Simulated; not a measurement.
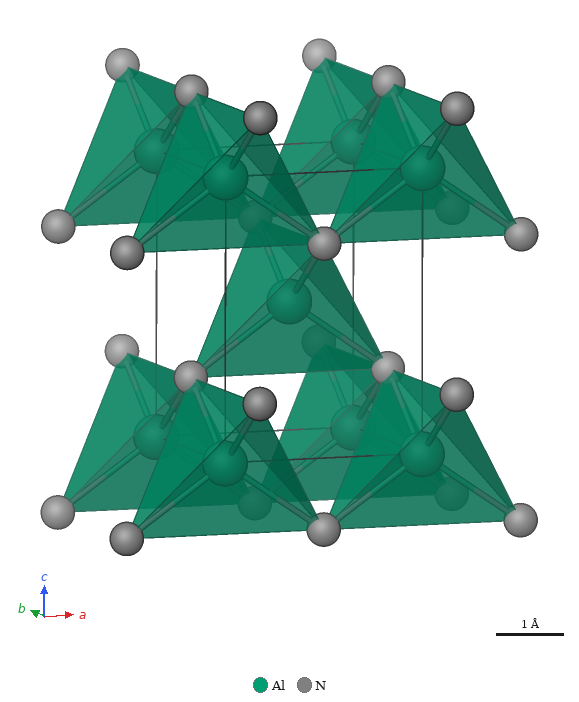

**Figure 1.** The structure as given in the input (polyhedral view of the cell of the calculation, seen slightly off an axis; polyhedra are completed across the faces of the cell).

# Run report: AlN, geometry relaxation (part 1 of 2)

- system: AlN (P1, 4 atoms in the cell)
- method: DFT PBE, scalar-relativistic, plane waves, PAW, no spin polarisation

The structure derives from a Materials Project entry. It belongs to a series of runs on one base structure; here: cell sheared at random, sigma 0.01, atoms nudged by 0.01 A; relaxed back.

Input
```yaml
crystal:
  lattice:
    - [0.0012875185, -2.2228450307, -2.2123850013]
    - [-0.0084103634, 2.219067177, -2.2086071476]
    - [4.3466182756, -0.0096978818, 0.0071228449]
  atoms:
    - { symbol: Al, position: [0.4991746859, 0.4999711881, 0.5011652934] }
    - { symbol: Al, position: [-0.0005567417, -0.0002315265, -0.0026519673] }
    - { symbol: "N", position: [0.0004317067, 0.5004292296, 0.2514922233] }
    - { symbol: "N", position: [0.5009503491, -0.0001688911, 0.7499944506] }
basis:
  ecutwfc: 420
kpoints:
  mp_grid: { grid: [8, 8, 6] }
hamiltonian:
  xc: pbe
scf:
  occupations: { method: gaussian, width: 0.05 }
output:
  forces: true
  stress: true
  eigenvalues: true
relax:
  adjacent_minimum: "off"
  f_tol: 0.01
  max_steps: 80
  cell: { stress_tol: 0.1 }
```

Hardware: 1 thread of Intel Xeon (Sapphire Rapids), 64 GiB of memory available, shared host.

Run as:
```bash
dft run input.yaml --threads 1 --pin off --max-ram 2560MiB --backend cpu --events-out ev --progress --plain --runs-dir out
```

The program's output
```
Engine: dft, x86_64-unknown-linux-gnu
Pseudopotentials: kind: paw
Pseudopotential: Al, paw, valence charge 3, recommended cutoff 420 eV (normal), Al.paw
Pseudopotential: N, paw, valence charge 5, recommended cutoff 420 eV (normal), N.paw
Functional definition: PBE
  parameter kappa = 0.804
  parameter beta = 0.06672455060314922
  exchange = pbe_x(kappa = kappa, mu = beta*pi^2/3)
  correlation = pbe_c(beta = beta)
Crystal: 4 atoms, lattice volume = 42.678 Å³
Basis set: ecut = 420 eV, 841 PW (Γ), exchange–correlation on 48×48×60 points (8 copies of the dense FFT grid, shifted against one another)
Bands: 12, of which v1, the nominal top of the filled ones, is band 8 counted from 1 (7 counted from 0)
Symmetry: 1 space group operations
Space group: P1 (ITA 1), of the structure as read, at distance tolerance 3.5e-5 Å
k-points: 196 of 384 (time reversal used)
Non-local potential: Al, projectors of the file, l = 0: 2, l = 1: 2, l = 2: 1
Non-local potential: N, projectors of the file, l = 0: 2, l = 1: 2, l = 2: 1
PAW form: soft (Blöchl's): semilocal exchange-correlation on the pseudo side does not see the compensation charge
PAW one-centre angular grid: Al, 110 points (default); XC on 64 Gauss nodes
PAW one-centre angular grid: N, 110 points (default); XC on 64 Gauss nodes
Initial density: superposition of atomic densities (neutral atoms: chi_scale 0, normalization atom), corrected by the library's trained network
Initial wavefunctions: pseudopotential atomic-orbital guess
Functional: x = pbe(κ = 0.804, μ = 0.2195149727645171), c = pbe(β = 0.06672455060314922)
SCF iter   1: F=—  HF=-1848.413332 eV  |F-HF|=—  |Δ(HF+E_count)|=         —  Δρ=7.11e-4  dr2=7.61e-5  ethr=1.77e-3  ⟨swp⟩=5.7  Hψ=15285  notcnv=0
preconditioner: auto → none  [insulator: Δε(μ)=3.198 eV  Ē_g=13.011 eV  σ=0.050 eV  W_gap=1.00  n_scr=6 (ndim 8)  ℏωp=22.7 eV  f_vac=0.000  D(μ)=0.00/eV (n_scr^D=0)  ε∞_Penn≈4.1]
SCF iter   2: F=—  HF=-1848.413625 eV  |F-HF|=—  |Δ(HF+E_count)|=   2.93e-4  Δρ=3.37e-4  dr2=1.55e-5  ethr=4.76e-7  ⟨swp⟩=2.1  Hψ=5484  notcnv=0
SCF iter   3: F=—  HF=-1848.413696 eV  |F-HF|=—  |Δ(HF+E_count)|=   7.05e-5  Δρ=6.27e-5  dr2=7.27e-7  ethr=9.70e-8  ⟨swp⟩=2.1  Hψ=3804  notcnv=0
iter 4 did not close the SCF: its close was put off for the readings that it lacked (scf_convergence_deferred on its scf_iter line)
SCF iter   4: F=-1848.413697 eV  HF=-1848.413697 eV  |F-HF|=4.49e-9  |Δ(HF+E_count)|=   8.14e-7  Δρ=1.15e-5  dr2=2.21e-8  ethr=4.54e-9  ⟨swp⟩=2.0  Hψ=3555  notcnv=0
iter 5 did not close the SCF: its close was put off for the readings that it lacked (scf_convergence_deferred on its scf_iter line)
SCF iter   5: F=-1848.413697 eV  HF=-1848.413697 eV  |F-HF|=3.03e-10  |Δ(HF+E_count)|=   6.68e-9  Δρ=4.06e-6  dr2=2.57e-9  ethr=1.38e-10  ⟨swp⟩=2.4  Hψ=3994  notcnv=0
SCF iter   6: F=-1848.413697 eV  HF=-1848.413697 eV  |F-HF|=9.50e-11  |Δ(HF+E_count)|=  7.83e-10  Δρ=5.46e-7  dr2=1.42e-10  ethr=1.61e-11  ⟨swp⟩=1.8  Hψ=7509  notcnv=0
SCF 1 converged in 6 iterations: F = -1848.413697 eV  dr2 = 1.42e-10
  greatest PAW one-centre occupation: 0.787 electrons in one spin orbital (limit 2), on the N atom at site 3 (counted from 0), in its partial waves of l = 0
relax step   1: F+E_penalty+E_count = -1848.41369654 eV  Δ(F+E_penalty+E_count) = +0.000e0 eV  max|allowed force component| = 3.358e-1 eV/Å  Δτ_max = 0.0000 Å  P = +0.016 GPa  Ω = 42.678 Å³  (6 SCF iters, dr2 threshold 1.00e-7 eV, accepted)
Crystal: 4 atoms, lattice volume = 42.688 Å³
Basis set: ecut = 420 eV, 847 PW (Γ), exchange–correlation on 48×48×60 points (8 copies of the dense FFT grid, shifted against one another)
Initial density: handed on by an earlier stage of this run
Initial wavefunctions: those handed on with the density
iter 1 solved again at ethr=4.88e-6 eV; its pass at ethr=3.10e-3 eV (dr2=7.81e-4 eV) is discarded
SCF iter   1: F=—  HF=-1848.420680 eV  |F-HF|=—  |Δ(HF+E_count)|=         —  Δρ=1.41e-3  dr2=7.85e-4  ethr=4.88e-6  ⟨swp⟩=2.0  Hψ=16286  notcnv=0
preconditioner: auto → none  [insulator: Δε(μ)=3.263 eV  Ē_g=13.014 eV  σ=0.050 eV  W_gap=1.00  n_scr=6 (ndim 8)  ℏωp=22.7 eV  f_vac=0.000  D(μ)=0.00/eV (n_scr^D=0)  ε∞_Penn≈4.1]
SCF iter   2: F=—  HF=-1848.420558 eV  |F-HF|=—  |Δ(HF+E_count)|=   1.22e-4  Δρ=5.30e-4  dr2=9.25e-5  ethr=4.88e-6  ⟨swp⟩=2.0  Hψ=3836  notcnv=0
SCF iter   3: F=—  HF=-1848.420572 eV  |F-HF|=—  |Δ(HF+E_count)|=   1.40e-5  Δρ=1.33e-4  dr2=5.01e-6  ethr=5.78e-7  ⟨swp⟩=2.0  Hψ=3884  notcnv=0
iter 4 did not close the SCF: its close was put off for the readings that it lacked (scf_convergence_deferred on its scf_iter line)
SCF iter   4: F=-1848.420574 eV  HF=-1848.420574 eV  |F-HF|=2.64e-9  |Δ(HF+E_count)|=   1.96e-6  Δρ=2.53e-5  dr2=1.77e-7  ethr=3.13e-8  ⟨swp⟩=2.8  Hψ=4172  notcnv=0
iter 5 did not close the SCF: its close was put off for the readings that it lacked (scf_convergence_deferred on its scf_iter line)
SCF iter   5: F=-1848.420574 eV  HF=-1848.420574 eV  |F-HF|=2.06e-9  |Δ(HF+E_count)|=   4.95e-8  Δρ=6.35e-6  dr2=1.20e-8  ethr=1.10e-9  ⟨swp⟩=2.0  Hψ=3469  notcnv=0
SCF iter   6: F=-1848.420574 eV  HF=-1848.420574 eV  |F-HF|=7.57e-11  |Δ(HF+E_count)|=   1.63e-9  Δρ=5.92e-7  dr2=5.90e-11  ethr=7.47e-11  ⟨swp⟩=1.7  Hψ=6918  notcnv=0
SCF 2 converged in 6 iterations: F = -1848.420574 eV  dr2 = 5.90e-11
relax step   2: F+E_penalty+E_count = -1848.42057367 eV  Δ(F+E_penalty+E_count) = -6.877e-3 eV  max|allowed force component| = 1.404e-1 eV/Å  Δτ_max = 0.0073 Å  P = -0.019 GPa  Ω = 42.688 Å³  energy of the carried Pulay correction = -3.014e-5 eV  (6 SCF iters, dr2 threshold 4.00e-7 eV, accepted)
Crystal: 4 atoms, lattice volume = 42.684 Å³
Basis set: ecut = 420 eV, 855 PW (Γ), exchange–correlation on 48×48×60 points (8 copies of the dense FFT grid, shifted against one another)
iter 1 solved again at ethr=1.80e-6 eV; its pass at ethr=3.10e-3 eV (dr2=2.89e-4 eV) is discarded
SCF iter   1: F=—  HF=-1848.421913 eV  |F-HF|=—  |Δ(HF+E_count)|=         —  Δρ=8.83e-4  dr2=3.38e-4  ethr=1.80e-6  ⟨swp⟩=2.0  Hψ=15956  notcnv=0
preconditioner: auto → none  [insulator: Δε(μ)=3.303 eV  Ē_g=13.016 eV  σ=0.050 eV  W_gap=1.00  n_scr=6 (ndim 8)  ℏωp=22.7 eV  f_vac=0.000  D(μ)=0.00/eV (n_scr^D=0)  ε∞_Penn≈4.1]
SCF iter   2: F=—  HF=-1848.421827 eV  |F-HF|=—  |Δ(HF+E_count)|=   8.56e-5  Δρ=2.96e-4  dr2=2.93e-5  ethr=1.80e-6  ⟨swp⟩=2.3  Hψ=3437  notcnv=0
SCF iter   3: F=—  HF=-1848.421828 eV  |F-HF|=—  |Δ(HF+E_count)|=   1.18e-6  Δρ=8.76e-5  dr2=2.03e-6  ethr=1.83e-7  ⟨swp⟩=2.0  Hψ=3854  notcnv=0
iter 4 did not close the SCF: its close was put off for the readings that it lacked (scf_convergence_deferred on its scf_iter line)
SCF iter   4: F=-1848.421829 eV  HF=-1848.421829 eV  |F-HF|=1.30e-9  |Δ(HF+E_count)|=   7.40e-7  Δρ=1.68e-5  dr2=8.75e-8  ethr=1.27e-8  ⟨swp⟩=2.4  Hψ=3984  notcnv=0
iter 5 did not close the SCF: its close was put off for the readings that it lacked (scf_convergence_deferred on its scf_iter line)
SCF iter   5: F=-1848.421829 eV  HF=-1848.421829 eV  |F-HF|=5.63e-10  |Δ(HF+E_count)|=   2.39e-8  Δρ=3.81e-6  dr2=2.93e-9  ethr=5.47e-10  ⟨swp⟩=2.0  Hψ=3436  notcnv=0
SCF iter   6: F=-1848.421829 eV  HF=-1848.421829 eV  |F-HF|=3.64e-12  |Δ(HF+E_count)|=   1.06e-9  Δρ=5.91e-7  dr2=1.04e-10  ethr=1.83e-11  ⟨swp⟩=1.1  Hψ=6907  notcnv=0
SCF 3 converged in 6 iterations: F = -1848.421829 eV  dr2 = 1.04e-10
relax step   3: F+E_penalty+E_count = -1848.42182891 eV  Δ(F+E_penalty+E_count) = -1.255e-3 eV  max|allowed force component| = 2.646e-3 eV/Å  Δτ_max = 0.0046 Å  P = -0.004 GPa  Ω = 42.684 Å³  energy of the carried Pulay correction = -1.741e-5 eV  (6 SCF iters, dr2 threshold 4.00e-7 eV, accepted)
Initial wavefunctions: pseudopotential atomic-orbital guess (no wavefunctions were taken with the density)
iter 1 solved again at ethr=1.41e-8 eV; its pass at ethr=3.10e-3 eV (dr2=2.26e-6 eV) is discarded
SCF iter   1: F=—  HF=-1848.422061 eV  |F-HF|=—  |Δ(HF+E_count)|=         —  Δρ=7.93e-5  dr2=2.43e-7  ethr=1.41e-8  ⟨swp⟩=3.0  Hψ=22237  notcnv=0
preconditioner: auto → none  [insulator: Δε(μ)=3.305 eV  Ē_g=13.016 eV  σ=0.050 eV  W_gap=1.00  n_scr=6 (ndim 8)  ℏωp=22.7 eV  f_vac=0.000  D(μ)=0.00/eV (n_scr^D=0)  ε∞_Penn≈4.1]
SCF iter   2: F=—  HF=-1848.422062 eV  |F-HF|=—  |Δ(HF+E_count)|=   1.06e-6  Δρ=4.02e-5  dr2=6.10e-8  ethr=1.52e-9  ⟨swp⟩=2.1  Hψ=3855  notcnv=0
SCF iter   3: F=—  HF=-1848.422063 eV  |F-HF|=—  |Δ(HF+E_count)|=   5.95e-7  Δρ=2.46e-6  dr2=1.42e-9  ethr=3.82e-10  ⟨swp⟩=2.0  Hψ=3920  notcnv=0
iter 4 did not close the SCF: its close was put off for the readings that it lacked (scf_convergence_deferred on its scf_iter line)
SCF iter   4: F=-1848.422063 eV  HF=-1848.422063 eV  |F-HF|=1.39e-10  |Δ(HF+E_count)|=  1.81e-10  Δρ=7.74e-7  dr2=7.53e-11  ethr=8.86e-12  ⟨swp⟩=2.2  Hψ=3584  notcnv=0
iter 5 did not close the SCF: its close was put off for the readings that it lacked (scf_convergence_deferred on its scf_iter line)
SCF iter   5: F=-1848.422063 eV  HF=-1848.422063 eV  |F-HF|=9.32e-12  |Δ(HF+E_count)|=  1.36e-10  Δρ=2.45e-7  dr2=9.15e-12  ethr=1.00e-12  ⟨swp⟩=1.0  Hψ=2404  notcnv=0
SCF iter   6: F=-1848.422063 eV  HF=-1848.422063 eV  |F-HF|=2.27e-13  |Δ(HF+E_count)|=  1.23e-11  Δρ=1.01e-8  dr2=3.86e-14  ethr=1.00e-12  ⟨swp⟩=2.0  Hψ=7093  notcnv=0
SCF 4 converged in 6 iterations: F = -1848.422063 eV  dr2 = 3.86e-14
relax step   4: F+E_penalty+E_count = -1848.42206301 eV  Δ(F+E_penalty+E_count) = -2.341e-4 eV  max|allowed force component| = 2.633e-3 eV/Å  Δτ_max = 0.0000 Å  P = +0.004 GPa  Ω = 42.684 Å³  stress off target by 1.05e-1 GPa  SCF on the basis re-selected at this cell (its energy is not comparable with the rows above)  (6 SCF iters)
basis re-selected at this cell: Δ(F+E_penalty+E_count) = -2.341e-4 eV, ΔP = +0.008 GPa vs the last step (what re-selecting the basis moved, of the pressure what is left beyond the Pulay correction that the steps carried, after the strain that the cell walked since its last selection, with what the two solves' SCF thresholds leave and, on support functions, any second-order correction that the steps lacked; it is no measure of the basis error at this ecutwfc). This SCF's stress stands 1.05e-1 GPa from its target on what of the cell is left free (relax.cell.stress_tol is 1.00e-1 GPa) and its largest allowed force component is 2.63e-3 eV/Å (relax.f_tol is 1.00e-2 eV/Å): not within both, so this SCF does not close the relaxation
Crystal: 4 atoms, lattice volume = 42.685 Å³
iter 1 solved again at ethr=9.70e-9 eV; its pass at ethr=3.10e-3 eV (dr2=1.55e-6 eV) is discarded
```

The PBE cell relaxation behind this (4 atoms in its input) needed 44 s of wall time on one thread of Intel Xeon Platinum 8488C (Sapphire Rapids). The machine was shared, and the program was a development build.
